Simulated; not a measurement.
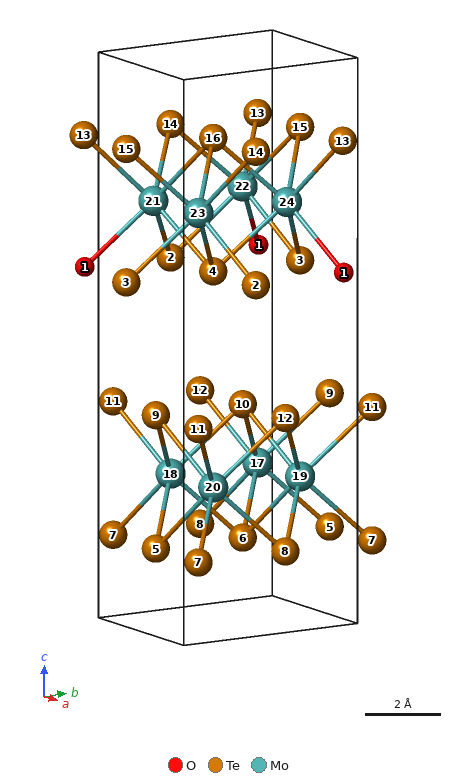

*The starting structure (ball-and-stick view of the cell of the calculation, seen slightly off an axis; bonded neighbours outside the cell are drawn too; atoms are numbered from 1 in the order of the input). An atom can appear more than once, as a periodic image.*

Near neighbours in the periodic cell (some may lie outside the picture): O has 3 Mo at 2.61 to 2.70 Å; Te has 3 Mo at 2.68 to 2.80 Å; Mo has 6 Te at 2.74 Å; Mo has 1 O at 2.61 to 2.70 Å and 5 Te at 2.68 to 2.80 Å.

## Mo$_{8}$Te$_{15}$O: geometry relaxation (part 1 of 3)

- system: Mo$_{8}$Te$_{15}$O (defect cell, 24 atoms in the cell)
- method: DFT PBE, scalar-relativistic, plane waves, PAW, no spin polarisation

The structure derives from a Materials Project entry. It belongs to a series of runs on one base structure; here: O on a Te site (f), charge +0, atoms relaxed at the host's cell. Figures and captions count atoms from 1; the log counts them from 0 in places.

Input file:
```yaml
crystal:
  lattice:
    - [-3.5566632816, -6.1603215093, 0.0]
    - [7.1133265633, 1.0e-10, 0.0]
    - [0.0, 0.0, 15.3316105713]
  atoms:
    - { symbol: O, position: [0.1744268018, 0.8353586063, 0.6352581627] }
    - { symbol: Te, position: [0.1666666667, 0.3333333333, 0.6320701713] }
    - { symbol: Te, position: [0.6666666667, 0.8333333333, 0.6320701713] }
    - { symbol: Te, position: [0.6666666667, 0.3333333333, 0.6320701713] }
    - { symbol: Te, position: [0.3333333333, 0.1666666667, 0.1320701713] }
    - { symbol: Te, position: [0.3333333333, 0.6666666667, 0.1320701713] }
    - { symbol: Te, position: [0.8333333333, 0.1666666667, 0.1320701713] }
    - { symbol: Te, position: [0.8333333333, 0.6666666667, 0.1320701713] }
    - { symbol: Te, position: [0.3333333333, 0.1666666667, 0.3679298287] }
    - { symbol: Te, position: [0.3333333333, 0.6666666667, 0.3679298287] }
    - { symbol: Te, position: [0.8333333333, 0.1666666667, 0.3679298287] }
    - { symbol: Te, position: [0.8333333333, 0.6666666667, 0.3679298287] }
    - { symbol: Te, position: [0.1666666667, 0.8333333333, 0.8679298287] }
    - { symbol: Te, position: [0.1666666667, 0.3333333333, 0.8679298287] }
    - { symbol: Te, position: [0.6666666667, 0.8333333333, 0.8679298287] }
    - { symbol: Te, position: [0.6666666667, 0.3333333333, 0.8679298287] }
    - { symbol: Mo, position: [0.1666666667, 0.8333333333, 0.25] }
    - { symbol: Mo, position: [0.1666666667, 0.3333333333, 0.25] }
    - { symbol: Mo, position: [0.6666666667, 0.8333333333, 0.25] }
    - { symbol: Mo, position: [0.6666666667, 0.3333333333, 0.25] }
    - { symbol: Mo, position: [0.3267195093, 0.15550425, 0.7470271993] }
    - { symbol: Mo, position: [0.328639084, 0.6683238108, 0.7526182845] }
    - { symbol: Mo, position: [0.8333333333, 0.1666666667, 0.75] }
    - { symbol: Mo, position: [0.8427608573, 0.6718429507, 0.750153999] }
  host:
    lattice:
      - [3.5566632817, 0.0, 0.0]
      - [-1.7783316409, 3.0801607546, 0.0]
      - [0.0, 0.0, 15.3316105713]
    atoms:
      - { symbol: Te, position: [0.3333333333, 0.6666666667, 0.6320701713] }
      - { symbol: Te, position: [0.6666666667, 0.3333333333, 0.1320701713] }
      - { symbol: Te, position: [0.6666666667, 0.3333333333, 0.3679298287] }
      - { symbol: Te, position: [0.3333333333, 0.6666666667, 0.8679298287] }
      - { symbol: Mo, position: [0.3333333333, 0.6666666667, 0.25] }
      - { symbol: Mo, position: [0.6666666667, 0.3333333333, 0.75] }
basis:
  ecutwfc: 420
  xc_grid: 2
kpoints:
  mp_grid: { grid: [2, 2, 2], shift: [0.0, 0.0, 0.0] }
hamiltonian:
  xc: pbe
scf:
  occupations: { method: gaussian, width: 0.01 }
output:
  forces: true
  stress: false
  eigenvalues: true
  charged_corrections:
    defect_position: [0.16666667, 0.83333333, 0.63207017]
    epsilon: [[19.933, 0.0, 0.0], [0.0, 19.933, 0.0], [0.0, 0.0, 6.4737]]
  write_density: true
  write_potential: true
  elf: true
  volumetric_format: npy
relax:
  adjacent_minimum: "off"
  f_tol: 0.025
  max_steps: 45
```

Launched with:
```bash
dft run input.yaml --threads 4 --pin off --max-ram 10240MiB --backend cpu --events-out ev --progress --plain --runs-dir out
```

Log:
```
Engine: dft, x86_64-unknown-linux-gnu
Pseudopotentials: kind: paw
Pseudopotential: O, paw, valence charge 6, recommended cutoff 420 eV (normal), O.paw
Pseudopotential: Te, paw, valence charge 16, recommended cutoff 420 eV (normal), Te.paw
Pseudopotential: Mo, paw, valence charge 14, recommended cutoff 420 eV (normal), Mo.paw
Functional definition: PBE
  parameter kappa = 0.804
  parameter beta = 0.06672455060314922
  exchange = pbe_x(kappa = kappa, mu = beta*pi^2/3)
  correlation = pbe_c(beta = beta)
Crystal: 24 atoms, lattice volume = 671.837 Å³
Basis set: ecut = 420 eV, 13065 PW (Γ), exchange–correlation on 96×96×216 points (8 copies of the dense FFT grid, shifted against one another)
Bands: 215, of which v1, the nominal top of the filled ones, is band 179 counted from 1 (178 counted from 0)
Symmetry: 1 space group operations
Space group: P1 (ITA 1), of the structure as read, at distance tolerance 8.8e-5 Å
k-points: 8
Non-local potential: O, projectors of the file, l = 0: 2, l = 1: 2, l = 2: 1
Non-local potential: Te, projectors of the file, l = 0: 2, l = 1: 2, l = 2: 2, l = 3: 2
Non-local potential: Mo, projectors of the file, l = 0: 3, l = 1: 2, l = 2: 2, l = 3: 1
PAW form: soft (Blöchl's): semilocal exchange-correlation on the pseudo side does not see the compensation charge
PAW one-centre angular grid: O, 110 points (default); XC on 64 Gauss nodes
PAW one-centre angular grid: Te, 590 points (default); XC on 64 Gauss nodes
PAW one-centre angular grid: Mo, 590 points (default); XC on 64 Gauss nodes
Initial density: superposition of atomic densities (neutral atoms: chi_scale 0, normalization atom), corrected by the library's trained network
Initial wavefunctions: pseudopotential atomic-orbital guess
Functional: x = pbe(κ = 0.804, μ = 0.2195149727645171), c = pbe(β = 0.06672455060314922)
SCF iter   1: F=—  HF=-144918.052017 eV  |F-HF|=—  |Δ(HF+E_count)|=         —  Δρ=6.93e-3  dr2=4.51e-1  ethr=1.77e-3  ⟨swp⟩=6.2  Hψ=6194  notcnv=0  defer=23
preconditioner: auto → Resta (q_TF=auto, 2.457 Å⁻¹)  ε∞=7.2  [insulator: Δε(μ)=1.079 eV  Ē_g=6.904 eV  σ=0.010 eV  W_gap=1.00  n_scr=172 (ndim 8)  ℏωp=17.2 eV  f_vac=0.125  D(μ)=0.00/eV (n_scr^D=0)  ε∞_Penn≈7.2]
SCF iter   2: F=—  HF=-144918.098967 eV  |F-HF|=—  |Δ(HF+E_count)|=   4.69e-2  Δρ=8.55e-3  dr2=6.23e-1  ethr=1.26e-4  ⟨swp⟩=2.8  Hψ=2654  notcnv=0  defer=213
SCF iter   3: F=—  HF=-144918.046850 eV  |F-HF|=—  |Δ(HF+E_count)|=   5.21e-2  Δρ=2.49e-3  dr2=5.08e-2  ethr=1.26e-4  ⟨swp⟩=2.8  Hψ=2179  notcnv=0  defer=213
SCF iter   4: F=—  HF=-144918.053588 eV  |F-HF|=—  |Δ(HF+E_count)|=   6.74e-3  Δρ=1.78e-3  dr2=6.29e-2  ethr=1.42e-5  ⟨swp⟩=2.8  Hψ=2440  notcnv=0  defer=213
SCF iter   5: F=—  HF=-144918.049054 eV  |F-HF|=—  |Δ(HF+E_count)|=   4.53e-3  Δρ=4.40e-4  dr2=4.03e-3  ethr=1.42e-5  ⟨swp⟩=2.8  Hψ=1988  notcnv=0  defer=213
SCF iter   6: F=—  HF=-144918.049435 eV  |F-HF|=—  |Δ(HF+E_count)|=   3.81e-4  Δρ=2.66e-4  dr2=1.17e-3  ethr=1.13e-6  ⟨swp⟩=1.2  Hψ=1760  notcnv=0  defer=213
SCF iter   7: F=—  HF=-144918.049325 eV  |F-HF|=—  |Δ(HF+E_count)|=   1.11e-4  Δρ=1.79e-4  dr2=6.84e-4  ethr=3.27e-7  ⟨swp⟩=2.0  Hψ=1942  notcnv=0  defer=213
SCF iter   8: F=—  HF=-144918.049306 eV  |F-HF|=—  |Δ(HF+E_count)|=   1.90e-5  Δρ=1.67e-4  dr2=5.29e-4  ethr=1.91e-7  ⟨swp⟩=2.2  Hψ=1978  notcnv=0  defer=213
SCF iter   9: F=—  HF=-144918.049276 eV  |F-HF|=—  |Δ(HF+E_count)|=   2.96e-5  Δρ=5.83e-5  dr2=3.22e-5  ethr=1.48e-7  ⟨swp⟩=2.0  Hψ=1816  notcnv=0  defer=213
SCF iter  10: F=-144918.049283 eV  HF=-144918.049285 eV  |F-HF|=2.02e-6  |Δ(HF+E_count)|=   8.50e-6  Δρ=3.17e-5  dr2=1.28e-5  ethr=4.36e-9  ⟨swp⟩=16.8  Hψ=14542  notcnv=0
SCF 1 converged in 10 iterations: F = -144918.049283 eV  dr2 = 1.28e-5
  Residual-converged pass: ⟨swp⟩=1.1  Hψ=1753  notcnv=0  max |occ|·‖R‖ = 7.0e-9 eV (tolerance 1.0e-8 eV)  dr2=1.28e-5  dr2_onsite=2.59e-7  max |Δocc| = 0.0e0
  greatest PAW one-centre occupation: 0.998 electrons in one spin orbital (limit 2), on the Mo atom at site 22 (counted from 0), in its partial waves of l = 0
relax step   1: F+E_penalty+E_count = -144918.04928253 eV  Δ(F+E_penalty+E_count) = +0.000e0 eV  max|allowed force component| = 3.955e0 eV/Å  Δτ_max = 0.0000 Å  (10 SCF iters, dr2 threshold 1.56e-5 eV, accepted)
Initial density: handed on by an earlier stage of this run
Initial wavefunctions: those handed on with the density
iter 1 solved again at ethr=1.74e-4 eV; its pass at ethr=3.10e-3 eV (dr2=6.22e-1 eV) is discarded
SCF iter   1: F=—  HF=-144919.207200 eV  |F-HF|=—  |Δ(HF+E_count)|=         —  Δρ=8.16e-3  dr2=6.32e-1  ethr=1.74e-4  ⟨swp⟩=1.8  Hψ=4986  notcnv=0  defer=220
preconditioner: auto → Resta (q_TF=auto, 2.457 Å⁻¹)  ε∞=7.1  [insulator: Δε(μ)=1.132 eV  Ē_g=6.970 eV  σ=0.010 eV  W_gap=1.00  n_scr=172 (ndim 8)  ℏωp=17.2 eV  f_vac=0.132  D(μ)=0.00/eV (n_scr^D=0)  ε∞_Penn≈7.1]
SCF iter   2: F=—  HF=-144919.140085 eV  |F-HF|=—  |Δ(HF+E_count)|=   6.71e-2  Δρ=5.68e-3  dr2=2.95e-1  ethr=1.74e-4  ⟨swp⟩=3.6  Hψ=2201  notcnv=0  defer=220
SCF iter   3: F=—  HF=-144919.118000 eV  |F-HF|=—  |Δ(HF+E_count)|=   2.21e-2  Δρ=3.71e-3  dr2=1.36e-1  ethr=8.25e-5  ⟨swp⟩=2.9  Hψ=2190  notcnv=0  defer=220
SCF iter   4: F=—  HF=-144919.104932 eV  |F-HF|=—  |Δ(HF+E_count)|=   1.31e-2  Δρ=1.45e-3  dr2=2.03e-2  ethr=3.80e-5  ⟨swp⟩=2.2  Hψ=2636  notcnv=0  defer=216
SCF iter   5: F=—  HF=-144919.103615 eV  |F-HF|=—  |Δ(HF+E_count)|=   1.32e-3  Δρ=5.72e-4  dr2=5.03e-3  ethr=5.67e-6  ⟨swp⟩=3.4  Hψ=2188  notcnv=0  defer=219
SCF iter   6: F=—  HF=-144919.103262 eV  |F-HF|=—  |Δ(HF+E_count)|=   3.52e-4  Δρ=2.72e-4  dr2=6.76e-4  ethr=1.40e-6  ⟨swp⟩=2.0  Hψ=2339  notcnv=0  defer=219
SCF iter   7: F=—  HF=-144919.103256 eV  |F-HF|=—  |Δ(HF+E_count)|=   6.84e-6  Δρ=1.65e-4  dr2=6.07e-4  ethr=1.89e-7  ⟨swp⟩=2.0  Hψ=2077  notcnv=0  defer=219
SCF iter   8: F=—  HF=-144919.103218 eV  |F-HF|=—  |Δ(HF+E_count)|=   3.72e-5  Δρ=9.85e-5  dr2=1.80e-4  ethr=1.70e-7  ⟨swp⟩=2.0  Hψ=1917  notcnv=0  defer=219
SCF iter   9: F=-144919.103197 eV  HF=-144919.103208 eV  |F-HF|=1.17e-5  |Δ(HF+E_count)|=   1.00e-5  Δρ=5.50e-5  dr2=3.44e-5  ethr=2.79e-8  ⟨swp⟩=16.5  Hψ=14068  notcnv=0
SCF 2 converged in 9 iterations: F = -144919.103197 eV  dr2 = 3.44e-5
[... from here on the iterations of each SCF are left out, up to the last one ...]
relax step   2: F+E_penalty+E_count = -144919.10319674 eV  Δ(F+E_penalty+E_count) = -1.054e0 eV  max|allowed force component| = 3.677e0 eV/Å  Δτ_max = 0.1950 Å  (9 SCF iters, dr2 threshold 1.00e-4 eV, accepted)
preconditioner: auto → Resta (q_TF=auto, 2.457 Å⁻¹)  ε∞=7.0  [insulator: Δε(μ)=1.052 eV  Ē_g=7.019 eV  σ=0.010 eV  W_gap=1.00  n_scr=172 (ndim 8)  ℏωp=17.2 eV  f_vac=0.135  D(μ)=0.00/eV (n_scr^D=0)  ε∞_Penn≈7.0]
SCF 3 converged in 9 iterations: F = -144919.947475 eV  dr2 = 3.09e-5
relax step   3: F+E_penalty+E_count = -144919.94747539 eV  Δ(F+E_penalty+E_count) = -8.443e-1 eV  max|allowed force component| = 2.757e0 eV/Å  Δτ_max = 0.1932 Å  (9 SCF iters, dr2 threshold 1.00e-4 eV, accepted)
preconditioner: auto → Resta (q_TF=auto, 2.457 Å⁻¹)  ε∞=6.9  [insulator: Δε(μ)=0.862 eV  Ē_g=7.075 eV  σ=0.010 eV  W_gap=1.00  n_scr=172 (ndim 8)  ℏωp=17.2 eV  f_vac=0.136  D(μ)=0.00/eV (n_scr^D=0)  ε∞_Penn≈6.9]
SCF 4 converged in 9 iterations: F = -144920.539515 eV  dr2 = 3.62e-5
relax step   4: F+E_penalty+E_count = -144920.53951463 eV  Δ(F+E_penalty+E_count) = -5.920e-1 eV  max|allowed force component| = 1.074e0 eV/Å  Δτ_max = 0.2000 Å  (9 SCF iters, dr2 threshold 1.00e-4 eV, accepted)
preconditioner: auto → Resta (q_TF=auto, 2.457 Å⁻¹)  ε∞=7.1  [insulator: Δε(μ)=0.717 eV  Ē_g=6.897 eV  σ=0.010 eV  W_gap=1.00  n_scr=172 (ndim 8)  ℏωp=17.1 eV  f_vac=0.134  D(μ)=0.00/eV (n_scr^D=0)  ε∞_Penn≈7.1]
SCF 5 converged in 8 iterations: F = -144920.693831 eV  dr2 = 2.74e-5
relax step   5: F+E_penalty+E_count = -144920.69383099 eV  Δ(F+E_penalty+E_count) = -1.543e-1 eV  max|allowed force component| = 1.753e-1 eV/Å  Δτ_max = 0.1580 Å  (8 SCF iters, dr2 threshold 1.00e-4 eV, accepted)
preconditioner: auto → Resta (q_TF=auto, 2.457 Å⁻¹)  ε∞=7.1  [insulator: Δε(μ)=0.612 eV  Ē_g=6.890 eV  σ=0.010 eV  W_gap=1.00  n_scr=172 (ndim 8)  ℏωp=17.1 eV  f_vac=0.134  D(μ)=0.00/eV (n_scr^D=0)  ε∞_Penn≈7.1]
SCF 6 converged in 9 iterations: F = -144920.698944 eV  dr2 = 1.27e-6
relax step   6: F+E_penalty+E_count = -144920.69894422 eV  Δ(F+E_penalty+E_count) = -5.113e-3 eV  max|allowed force component| = 7.283e-2 eV/Å  Δτ_max = 0.0285 Å  (9 SCF iters, dr2 threshold 1.92e-6 eV, accepted)
SCF iter   1: F=—  HF=-144920.699879 eV  |F-HF|=—  |Δ(HF+E_count)|=         —  Δρ=7.68e-4  dr2=4.08e-3  ethr=8.39e-6  ⟨swp⟩=3.0  Hψ=2756  notcnv=0  defer=229
preconditioner: auto → Resta (q_TF=auto, 2.457 Å⁻¹)  ε∞=7.1  [insulator: Δε(μ)=0.629 eV  Ē_g=6.888 eV  σ=0.010 eV  W_gap=1.00  n_scr=172 (ndim 8)  ℏωp=17.1 eV  f_vac=0.134  D(μ)=0.00/eV (n_scr^D=0)  ε∞_Penn≈7.1]
SCF iter   2: F=—  HF=-144920.699482 eV  |F-HF|=—  |Δ(HF+E_count)|=   3.97e-4  Δρ=4.96e-4  dr2=2.11e-3  ethr=1.14e-6  ⟨swp⟩=2.0  Hψ=2596  notcnv=0  defer=229
SCF iter   3: F=—  HF=-144920.699380 eV  |F-HF|=—  |Δ(HF+E_count)|=   1.03e-4  Δρ=3.62e-4  dr2=1.69e-3  ethr=5.90e-7  ⟨swp⟩=2.0  Hψ=2096  notcnv=0  defer=229
SCF iter   4: F=—  HF=-144920.699255 eV  |F-HF|=—  |Δ(HF+E_count)|=   1.25e-4  Δρ=1.24e-4  dr2=2.07e-4  ethr=4.72e-7  ⟨swp⟩=2.0  Hψ=1939  notcnv=0  defer=229
SCF iter   5: F=—  HF=-144920.699231 eV  |F-HF|=—  |Δ(HF+E_count)|=   2.37e-5  Δρ=4.42e-5  dr2=1.22e-5  ethr=5.79e-8  ⟨swp⟩=2.0  Hψ=1939  notcnv=0  defer=229
SCF iter   6: F=—  HF=-144920.699847 eV  |F-HF|=—  |Δ(HF+E_count)|=   6.16e-4  Δρ=4.45e-5  dr2=3.70e-5  ethr=3.41e-9  ⟨swp⟩=2.0  Hψ=2259  notcnv=0  defer=229
SCF iter   7: F=—  HF=-144920.699845 eV  |F-HF|=—  |Δ(HF+E_count)|=   2.06e-6  Δρ=9.92e-6  dr2=1.80e-6  ethr=3.41e-9  ⟨swp⟩=2.0  Hψ=1939  notcnv=0  defer=229
SCF iter   8: F=—  HF=-144920.699845 eV  |F-HF|=—  |Δ(HF+E_count)|=   2.62e-7  Δρ=6.97e-6  dr2=5.95e-7  ethr=5.02e-10  ⟨swp⟩=2.0  Hψ=2067  notcnv=0  defer=229
SCF iter   9: F=—  HF=-144920.699846 eV  |F-HF|=—  |Δ(HF+E_count)|=   1.17e-7  Δρ=3.80e-6  dr2=2.43e-7  ethr=1.66e-10  ⟨swp⟩=2.0  Hψ=2067  notcnv=0  defer=229
SCF iter  10: F=—  HF=-144920.699846 eV  |F-HF|=—  |Δ(HF+E_count)|=   7.49e-8  Δρ=3.67e-6  dr2=2.52e-7  ethr=2.79e-11  ⟨swp⟩=14.9  Hψ=11981  notcnv=0
SCF iter  11: F=-144920.699846 eV  HF=-144920.699846 eV  |F-HF|=1.16e-10  |Δ(HF+E_count)|=   7.22e-9  Δρ=1.50e-6  dr2=2.76e-8  ethr=2.79e-11  ⟨swp⟩=6.1  Hψ=9212  notcnv=0
SCF 7 converged in 11 iterations: F = -144920.699846 eV  dr2 = 2.76e-8
relax step   7: F+E_penalty+E_count = -144920.69984558 eV  Δ(F+E_penalty+E_count) = -9.014e-4 eV  max|allowed force component| = 5.130e-3 eV/Å  Δτ_max = 0.0111 Å  (11 SCF iters, accepted)
```

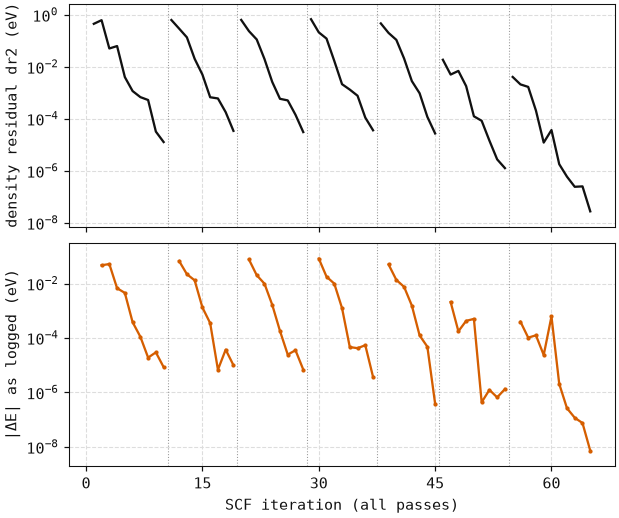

*Convergence of the self-consistent field: density residual dr2 and size of the energy change against the SCF iteration. The dotted lines part the SCF passes of the relaxation: geometry steps, rejected trials and re-solves on a re-selected basis.*

The 7 passes take 8 to 11 iterations each, 65 in all.

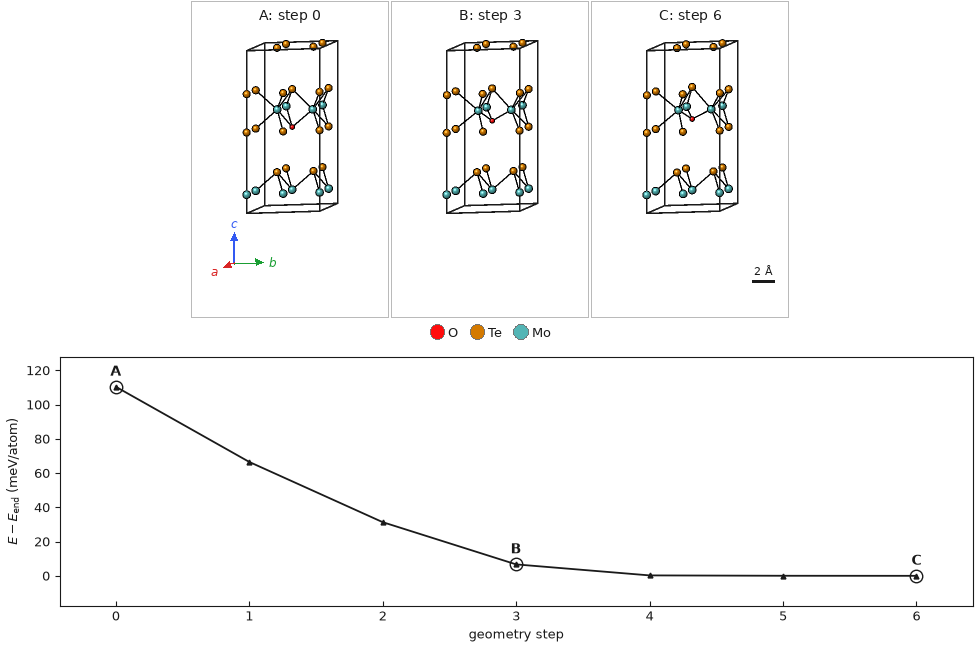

*Frames of the relaxation (ball-and-stick view of the cell of the calculation (origin shifted), seen slightly off an axis) above the curves, on which the letters mark them (the first geometry is step 0 here and step 1 in the log).*

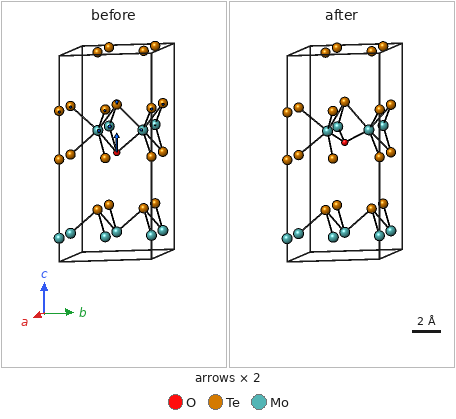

*Before (left) and after (right) the relaxation, at one scale (ball-and-stick view of the cell of the calculation (origin shifted), seen slightly off an axis). The blue arrows give the displacements, magnified 2 times.*

After 6 geometry steps the energy has fallen by 110 meV per atom. Largest force component: 4 eV/Å at the start, 0.0051 eV/Å at the end. The largest move is that of O1, 0.75 Å. By element the largest moves are O 0.75 Å, Te 0.20 Å, Mo 0.18 Å. The cell stays as it was. Among the contacts that change: O1–Mo24 2.698 → 2.087 Å, O1–Mo22 2.675 → 2.087 Å, O1–Mo21 2.613 → 2.087 Å, Te2–Mo21 2.728 → 2.821 Å. Among the angles that change: Mo22–O1–Mo24 80.4° → 99.8°, Mo21–O1–Mo24 80.8° → 99.8°, Mo21–O1–Mo22 82.1° → 99.8°. (Atoms are counted from 1 in the order of the input.)

The PBE relaxation behind this (24 atoms in its input) needed 2 min of wall time on 4 threads of Intel Xeon Platinum 8488C (Sapphire Rapids), with a peak memory of 3.2 GiB. The machine was shared, so the time is rough. The program was a development build.
